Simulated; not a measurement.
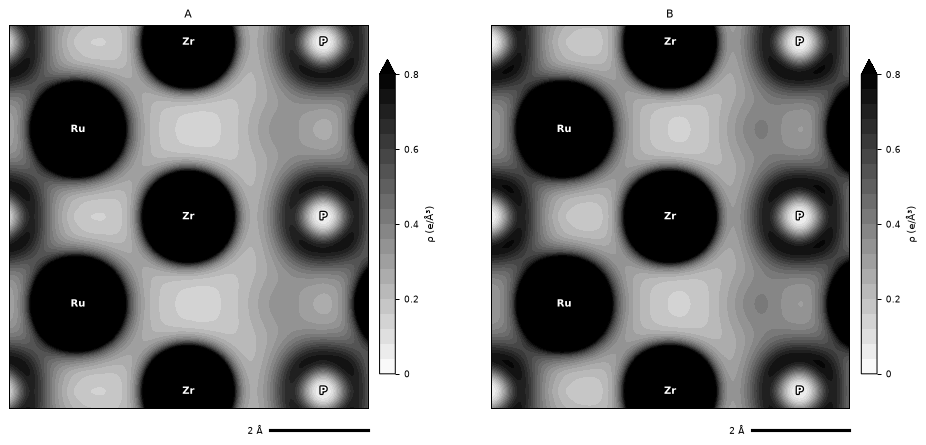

ZrPRu. The valence pseudo-density of two cells that differ in size and shape, on the (010) plane of each (indices in the axes of the calculation cell), at one length scale and on one colour scale; one has 14.0 and the other 15.1 Å³ an atom.

Level of theory: DFT LDA, scalar-relativistic, plane waves, PAW.

Core electrons are frozen (PAW), and the valence fields are smoothed inside the atomic spheres.

The larger cell:

```
CELL_PARAMETERS angstrom
6.63810 0.00000 0.00000
-3.31905 5.74876 0.00000
0.00000 0.00000 3.57270
ATOMIC_POSITIONS crystal
Zr 0.41595 0.41595 0.00000
Zr 0.58405 0.00000 0.00000
Zr 0.00000 0.58405 0.00000
P 0.66667 0.33333 0.50000
P 0.33333 0.66667 0.50000
P 0.00000 0.00000 0.00000
Ru 0.75580 0.75580 0.50000
Ru 0.24420 0.00000 0.50000
Ru 0.00000 0.24420 0.50000
```

The smaller cell: a = 6.371 Å, b = 6.371 Å, c = 3.573 Å, α = 90.00°, β = 90.00°, γ = 120.00°.

**Which is the denser cell? Describe the effect of the change.**

Panel B is the smaller cell, by 8 % in volume. From the larger cell to the smaller, Zr–Ru goes from 2.88 to 2.81 Å, and the density at its midpoint from 0.29 to 0.33 e/Å³; the pressure goes from −7 to 13 GPa.

Of two timed runs behind this (LDA single point; inputs of 9 atoms), the shorter took 7.7 s of wall time and the longer 8.6 s, on 4 threads of Intel Xeon 6975P-C (Granite Rapids). Launch command: `dft run input.yaml --threads 4 --pin off --max-ram 8192MiB --backend cpu --events-out ev --progress --plain --runs-dir out`. The hosts were shared, so the times are rough. The program was a development build.
